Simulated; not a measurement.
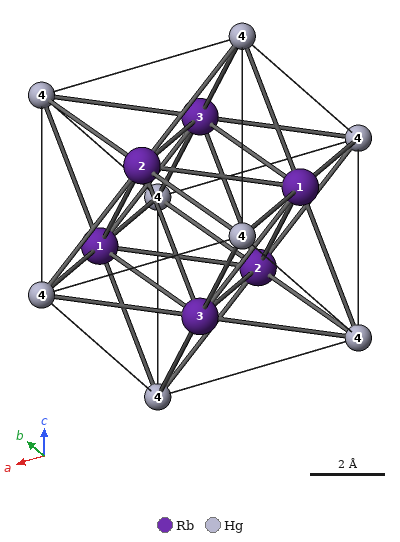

Figure 1. The structure as given in the input (ball-and-stick view of the cell of the calculation, seen at an oblique angle; atoms are numbered from 1 in the order of the input).

**Rb3Hg: single-point calculation**

Rb3Hg (Pm-3m, 4 atoms in the cell), computed with DFT LDA, scalar-relativistic, plane waves, PAW, no spin polarisation.

The structure derives from a Materials Project entry. Figures and captions count atoms from 1; the log counts them from 0 in places.

### Input file
```yaml
crystal:
  lattice:
    - [6.330224, 0.0, 0.0]
    - [0.0, 6.330224, 0.0]
    - [0.0, 0.0, 6.330224]
  atoms:
    - { symbol: Rb, position: [0.0, 0.5, 0.5] }
    - { symbol: Rb, position: [0.5, 0.0, 0.5] }
    - { symbol: Rb, position: [0.5, 0.5, 0.0] }
    - { symbol: Hg, position: [0.0, 0.0, 0.0] }
basis:
  ecutwfc: 420
  fft_grid_basis: typed
kpoints:
  mp_grid: { grid: [6, 6, 6] }
hamiltonian:
  xc: lda
  pseudopotentials: { kind: paw }
scf:
  occupations: { method: gaussian, width: 0.05 }
output:
  forces: true
  stress: true
  eigenvalues: true
  bader: true
  write_density: true
  volumetric_format: npy
```

Hardware: 1 thread of Arm Neoverse N1, 98 GiB of memory available, shared host.

Run as:
```bash
dft run input.yaml --threads 1 --pin off --max-ram 2560MiB --backend cpu --events-out ev --progress --plain --runs-dir out
```

### Output
```
Engine: dft, aarch64-unknown-linux-gnu
Pseudopotentials: kind: paw
Pseudopotential: Rb, paw, valence charge 9, recommended cutoff 420 eV (normal), Rb.paw
Pseudopotential: Hg, paw, valence charge 20, recommended cutoff 420 eV (normal), Hg.paw
Functional definition: SPW92
  exchange = slater_x
  correlation = pw_c
Crystal: 4 atoms, lattice volume = 253.663 Å³
Basis set: ecut = 420 eV, 4945 PW (Γ)
Bands: 29, of which v1, the nominal top of the filled ones, is band 24 counted from 1 (23 counted from 0)
Symmetry: 48 space group operations
Space group: Pm-3m (ITA 221), of the structure as read, at distance tolerance 6.3e-5 Å
k-points: 20 of 216
Non-local potential: Rb, projectors of the file, l = 0: 3, l = 1: 2, l = 2: 2
Non-local potential: Hg, projectors of the file, l = 0: 3, l = 1: 2, l = 2: 2, l = 3: 1
PAW form: soft (Blöchl's): semilocal exchange-correlation on the pseudo side does not see the compensation charge
PAW frozen core: Rb, regenerated for the run's functional, and the local potential with it (the file was generated under x = pbe(κ = 0.804, μ = 0.2195149727645171), c = pbe(β = 0.06672455060314922))
PAW frozen core: Hg, regenerated for the run's functional, and the local potential with it (the file was generated under x = pbe(κ = 0.804, μ = 0.2195149727645171), c = pbe(β = 0.06672455060314922))
PAW one-centre angular grid: Rb, 110 points (default); XC on 64 Gauss nodes
PAW one-centre angular grid: Hg, 590 points (default); XC on 64 Gauss nodes
Initial density: superposition of atomic densities (neutral atoms: chi_scale 0, normalization atom), corrected by the library's trained network
Initial wavefunctions: pseudopotential atomic-orbital guess
Functional: x = slater, c = lda
SCF iter   1: F=—  HF=-23034.595102 eV  |F-HF|=—  |Δ(HF+E_count)|=         —  Δρ=3.31e-3  dr2=2.66e-2  ethr=1.77e-3  ⟨swp⟩=7.2  Hψ=2639  notcnv=0
preconditioner: auto → Kerker (q_TF=auto, 2.060 Å⁻¹)  [metal: Δε(μ)=0.038 eV  Ē_g=10.769 eV  σ=0.050 eV  W_gap=0.40  n_scr=32 (ndim 8)  ℏωp=13.4 eV  f_vac=0.000  D(μ)=3.48/eV (n_scr^D=18)]
SCF iter   2: F=—  HF=-23034.592310 eV  |F-HF|=—  |Δ(HF+E_count)|=   2.79e-3  Δρ=1.81e-3  dr2=1.14e-2  ethr=5.65e-5  ⟨swp⟩=2.8  Hψ=884  notcnv=0  defer=3
SCF iter   3: F=—  HF=-23034.590919 eV  |F-HF|=—  |Δ(HF+E_count)|=   1.39e-3  Δρ=4.68e-4  dr2=2.26e-3  ethr=2.42e-5  ⟨swp⟩=2.0  Hψ=944  notcnv=0  defer=3
SCF iter   4: F=—  HF=-23034.590718 eV  |F-HF|=—  |Δ(HF+E_count)|=   2.01e-4  Δρ=2.10e-4  dr2=3.69e-4  ethr=4.82e-6  ⟨swp⟩=1.5  Hψ=602  notcnv=0  defer=3
SCF iter   5: F=—  HF=-23034.590674 eV  |F-HF|=—  |Δ(HF+E_count)|=   4.39e-5  Δρ=5.71e-5  dr2=1.43e-5  ethr=7.86e-7  ⟨swp⟩=2.5  Hψ=1011  notcnv=0  defer=3
SCF iter   6: F=—  HF=-23034.590600 eV  |F-HF|=—  |Δ(HF+E_count)|=   7.46e-5  Δρ=1.93e-5  dr2=8.27e-7  ethr=3.04e-8  ⟨swp⟩=2.0  Hψ=889  notcnv=0  defer=3
SCF iter   7: F=-23034.590600 eV  HF=-23034.590600 eV  |F-HF|=2.30e-8  |Δ(HF+E_count)|=   1.48e-7  Δρ=4.27e-6  dr2=9.67e-8  ethr=2.13e-10  ⟨swp⟩=8.2  Hψ=3319  notcnv=0
SCF 1 converged in 7 iterations: F = -23034.590600 eV  dr2 = 9.67e-8
  greatest PAW one-centre occupation: 1.000 electrons in one spin orbital (limit 2), on the Hg atom at site 3 (counted from 0), in its partial waves of l = 0
SCF converged after 7 iterations
Free energy (F): -23034.590600 eV
Harris-Foulkes:  -23034.590600 eV  (|F-HF|=2.30e-8)
Internal energy: -23034.586523 eV  (E = F + TS)
E sigma→0 (E₀):  -23034.588561 eV
Entropy (-TS):   -0.004077 eV (-1.019 meV/atom)
Fermi energy:    3.552185 eV
--- Per-component energies (eV) ---
  E_band       = -930.156860
  E_kinetic    = 1177.644317
  E_local      = -6287.152071  (includes V_loc(G=0)·N_el)
  E_nonlocal   = 614.565429
  E_hartree    = 2399.563245
  E_xc         = -600.720721
  E_vxc        = -664.033693  (∫ρ·V_xc dr)
  E_paw        = -17227.331311  (= ΣΔE_a)
  E_vpaw       = -570.305346  (= ΣTr[D̂ρ^β])
  E_aug_tail   = 0.000830  (compensation charges beyond the density's cutoff)
  E_ewald      = -3112.546110
  E_core_change = 1.389870  (= ΣΔE_core)
  E_smearing   = -0.004077  (= −TS)
  E_closure    = -0.000000  (closes the sum)
  Σ components = -23034.590600   (vs F -23034.590600, Δ=0.00e0)
--- Forces (eV/Å), atoms counted from 1 ---
  atom   1  Rb     0.00000000     0.00000000     0.00000000
  atom   2  Rb    -0.00000000     0.00000000     0.00000000
  atom   3  Rb    -0.00000000     0.00000000     0.00000000
  atom   4  Hg    -0.00000000     0.00000000    -0.00000000
  max |Σ_I F_I| component: 2.55e-30 eV/Å
--- Stress (GPa, compression-positive) ---
       -0.870357      -0.000000       0.000000
        0.000000      -0.870357      -0.000000
        0.000000       0.000000      -0.870357
  P = ⅓ Tr σ = -0.8704 GPa (-8.704 kbar)
--- Band table (eV; the first three rows and the last of 20) ---
  k-point 0: bands = ["-111.7337", "-60.0200", "-60.0200", "-60.0200", "-25.2678", "-25.2473", "-25.2473", "-9.4641", "-9.4641", "-9.4641", "-9.3089", "-9.3089", "-9.3089", "-9.2570", "-9.2570", "-9.2570", "-3.3718", "-3.3718", "-3.3717", "-3.3717", "-3.3717", "-1.0662", "2.5047", "4.6690", "4.6690", "4.6690", "4.8434", "4.8434", "5.6114"]
  k-point 1: bands = ["-111.7337", "-60.0200", "-60.0200", "-60.0200", "-25.2666", "-25.2485", "-25.2473", "-9.4567", "-9.4567", "-9.4524", "-9.3117", "-9.3117", "-9.3100", "-9.2725", "-9.2620", "-9.2620", "-3.3716", "-3.3711", "-3.3711", "-3.3709", "-3.3698", "-1.0120", "2.4711", "4.0499", "4.6106", "4.6106", "4.9875", "5.3694", "5.8179"]
  k-point 2: bands = ["-111.7337", "-60.0200", "-60.0200", "-60.0200", "-25.2635", "-25.2517", "-25.2473", "-9.4393", "-9.4393", "-9.4194", "-9.3206", "-9.3206", "-9.3130", "-9.3122", "-9.2712", "-9.2712", "-3.3715", "-3.3697", "-3.3697", "-3.3691", "-3.3657", "-0.8929", "2.2740", "3.9586", "4.5086", "4.5086", "5.0609", "5.3786", "5.9159"]
  k-point 19: bands = ["-111.7337", "-60.0200", "-60.0200", "-60.0200", "-25.2541", "-25.2541", "-25.2541", "-9.5626", "-9.4205", "-9.4205", "-9.4205", "-9.2874", "-9.2874", "-9.2406", "-9.2406", "-9.2406", "-3.3756", "-3.3756", "-3.3756", "-3.3597", "-3.3597", "-0.7140", "3.8905", "3.8905", "3.8905", "4.0268", "4.0268", "4.0268", "4.6072"]
--- Bader charges: 4 sites ---
  site symbol  charge [e]  shift [e]
     0     Rb      0.3149     0.0000
     1     Rb      0.3149     0.0000
     2     Rb      0.3149     0.0000
     3     Hg     -0.9448     0.0000
  estimated error of the sums over rays = 1.5e-4 e
```

### Results in brief

```tsv
quantity	value
outcome	converged
space group (tolerance 0.01 Å)	Pm-3m (221)
electrons treated	47
free energy	−23034.5906 eV
Fermi energy	3.552 eV
gap on the k-point mesh	none (metallic)
pressure	−0.87 GPa
largest force (length of the vector)	under 0.001 eV/Å
wall time	32 s
peak memory	0.42 GiB
```

### Notes

Spin–orbit coupling is left out, which matters for Hg.
